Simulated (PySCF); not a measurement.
## Single-point calculation, with input and output: GaH₂OF₃

- system: GaH₂OF₃ (Ga(H2O)F3)
- method: SVWN5/cc-pVTZ, RKS (PySCF 2.14.0)

The geometry comes from this level: GFN2-xTB.

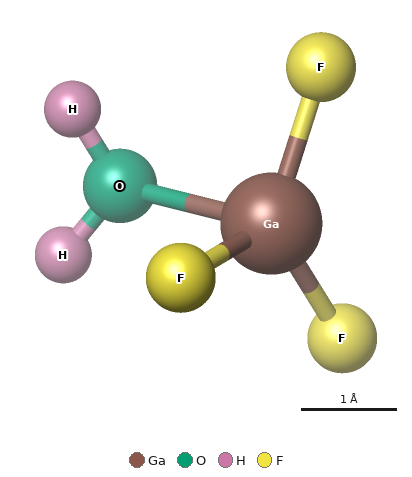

The structure as given in the input (ball-and-stick view, seen at a tilt). Sticks mark near contacts.

### Input (input.py)
```python
from pyscf import gto, dft

molecule = gto.M(
    atom=[
    ('Ga', (0.077910, -0.109650, -0.940470)),
    ('O', (0.065000, -0.060830, 1.141460)),
    ('H', (-0.769870, -0.298800, 1.567690)),
    ('H', (0.465890, 0.699490, 1.582930)),
    ('F', (1.790940, -0.049630, -1.128980)),
    ('F', (-0.778420, 1.383130, -1.183800)),
    ('F', (-0.851450, -1.563700, -1.038820)),
],
    verbose=4,
    spin=0,
    max_memory=1860,
    basis='cc-pvtz',
    charge=0,
)

ks = dft.RKS(molecule, xc='svwn')
ks.conv_tol = 1e-10
ks.grids.level = 4
ks.kernel()
if not ks.converged:
    ks = ks.newton().run(ks.mo_coeff, ks.mo_occ)

etot = ks.e_tot
print('E = %.10f Eh' % etot)
```

Machine: 1 thread of Arm Neoverse V2, 24 GiB of memory available, shared host.

Launch command:
```bash
OMP_NUM_THREADS=1 python input.py
```

### Output
```
PySCF version 2.14.0

[INPUT] num. atoms = 7
[INPUT] num. electrons = 68
[INPUT] charge = 0
[INPUT] spin (= nelec alpha-beta = 2S) = 0
[INPUT] symmetry False subgroup None
[INPUT] Mole.unit = angstrom
[INPUT] Symbol           X                Y                Z      unit          X                Y                Z       unit  Magmom
[INPUT]  1 Ga     0.077910000000  -0.109650000000  -0.940470000000 AA    0.147228562365  -0.207208469559  -1.777230728370 Bohr   0.0
[INPUT]  2 O      0.065000000000  -0.060830000000   1.141460000000 AA    0.122832198097  -0.114952040157   2.157046782146 Bohr   0.0
[INPUT]  3 H     -0.769870000000  -0.298800000000   1.567690000000 AA   -1.454843451519  -0.564650166020   2.962504748219 Bohr   0.0
[INPUT]  4 H      0.465890000000   0.699490000000   1.582930000000 AA    0.880404504174   1.321844526872   2.991304174358 Bohr   0.0
[INPUT]  5 F      1.790940000000  -0.049630000000  -1.128980000000 AA    3.384386105529  -0.093787107562  -2.133463000111 Bohr   0.0
[INPUT]  6 F     -0.778420000000   1.383130000000  -1.183800000000 AA   -1.471000609884   2.613736894670  -2.237057786260 Bohr   0.0
[INPUT]  7 F     -0.851450000000  -1.563700000000  -1.038820000000 AA   -1.609007308761  -2.954964740982  -1.963085292721 Bohr   0.0

nuclear repulsion = 432.557943170063
number of shells = 58
number of NR pGTOs = 311
number of NR cGTOs = 191
basis = cc-pvtz
ecp = {}

******** <class 'pyscf.dft.rks.RKS'> ********
method = RKS
initial guess = minao
damping factor = 0
level_shift factor = 0
DIIS = <class 'pyscf.scf.diis.CDIIS'>
diis_start_cycle = 1
diis_space = 8
diis_damp = 0
SCF conv_tol = 1e-10
SCF conv_tol_grad = None
SCF max_cycles = 50
direct_scf = True
direct_scf_tol = 1e-13
XC library pyscf.dft.libxc version 7.0.0
    S. Lehtola, C. Steigemann, M. J.T. Oliveira, and M. A.L. Marques.,  SoftwareX 7, 1–5 (2018)
XC functionals = svwn
    P. A. M. Dirac.,  Math. Proc. Cambridge Philos. Soc. 26, 376 (1930)
    F. Bloch.,  Z. Phys. 57, 545 (1929)
    S. H. Vosko, L. Wilk, and M. Nusair.,  Can. J. Phys. 58, 1200 (1980)
radial grids:
    Treutler-Ahlrichs [JCP 102, 346 (1995); DOI:10.1063/1.469408] (M4) radial grids

becke partition: Becke, JCP 88, 2547 (1988); DOI:10.1063/1.454033
pruning grids: <function nwchem_prune>
grids dens level: 4
symmetrized grids: False
atomic radii adjust function: <function treutler_atomic_radii_adjust>
small_rho_cutoff = 0
Set gradient conv threshold to 1e-05
Initial guess from minao.
tot grids = 176568
init E= -2295.38114755323
  HOMO = -0.425883778437729  LUMO = -0.111765936164398  gap/eV = 8.54758
cycle= 1 E= -2295.40941188303  delta_E= -0.0283  |g|= 1.41  |ddm|= 2.47
  HOMO = -0.164089198817169  LUMO = -0.0438168234459155  gap/eV = 3.27278
cycle= 2 E= -2294.22313378576  delta_E= 1.19  |g|= 3.11  |ddm|= 2.96
  HOMO = -0.334697717475567  LUMO = -0.0812146144037325  gap/eV = 6.89763
cycle= 3 E= -2295.69232586012  delta_E= -1.47  |g|= 0.314  |ddm|= 2.18
  HOMO = -0.318046800605013  LUMO = -0.0818634394617064  gap/eV = 6.42688
cycle= 4 E= -2295.70360310018  delta_E= -0.0113  |g|= 0.145  |ddm|= 0.256
  HOMO = -0.322337943677084  LUMO = -0.0806249692660721  gap/eV = 6.57735
cycle= 5 E= -2295.70652374029  delta_E= -0.00292  |g|= 0.0487  |ddm|= 0.0748
  HOMO = -0.323253293075431  LUMO = -0.0817466597239864  gap/eV = 6.57173
cycle= 6 E= -2295.70683424364  delta_E= -0.000311  |g|= 0.00751  |ddm|= 0.0393
  HOMO = -0.32298512884469  LUMO = -0.0814917272461031  gap/eV = 6.57137
cycle= 7 E= -2295.70684403089  delta_E= -9.79e-06  |g|= 0.00226  |ddm|= 0.00688
  HOMO = -0.323236801685127  LUMO = -0.0815489641298797  gap/eV = 6.57666
cycle= 8 E= -2295.70684450638  delta_E= -4.75e-07  |g|= 0.00141  |ddm|= 0.00149
  HOMO = -0.323250276592379  LUMO = -0.0815829748355466  gap/eV = 6.57610
cycle= 9 E= -2295.70684480489  delta_E= -2.99e-07  |g|= 8.08e-05  |ddm|= 0.000745
  HOMO = -0.323261175273889  LUMO = -0.0815831297598262  gap/eV = 6.57639
cycle= 10 E= -2295.70684480591  delta_E= -1.03e-09  |g|= 2.64e-05  |ddm|= 9.16e-05
  HOMO = -0.323257911986949  LUMO = -0.0815829098182572  gap/eV = 6.57631
cycle= 11 E= -2295.70684480597  delta_E= -5.91e-11  |g|= 1.73e-05  |ddm|= 2.59e-05
  HOMO = -0.323258362154052  LUMO = -0.0815827997109189  gap/eV = 6.57633
cycle= 12 E= -2295.70684480601  delta_E= -3.37e-11  |g|= 3.17e-06  |ddm|= 9.93e-06
  HOMO = -0.323257802147668  LUMO = -0.0815826854694119  gap/eV = 6.57631
```

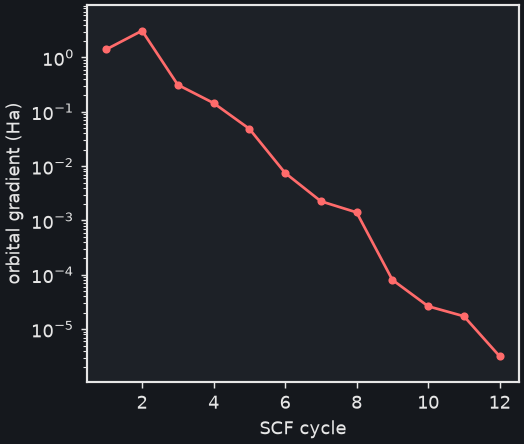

Convergence of the self-consistent field: orbital gradient against the SCF cycle. The residual comes down, with one marked jump up, by a factor of about 2, at step 2.

```
Extra cycle  E= -2295.70684480603  delta_E= -2.18e-11  |g|= 7.06e-06  |ddm|= 5.46e-06
converged SCF energy = -2295.70684480603
E = -2295.7068448060 Eh
```

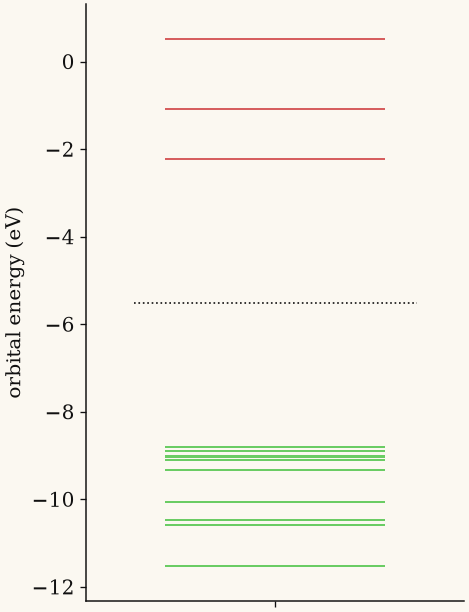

Orbital energies near the frontier; the dotted line parts filled from empty levels, and levels within 0.02 eV of each other stand side by side. Highest filled −8.80 eV, lowest empty −2.22 eV, 6.58 eV apart.

### Key numbers

| quantity | value |
| --- | --- |
| outcome | converged |
| total energy | −2295.706845 hartree |
| basis functions | 191 |
| HOMO | −8.80 eV |
| LUMO | −2.22 eV |
| dipole moment | 4.82 D |
| wall time | 33 s |
| peak memory | 1.6 GiB |
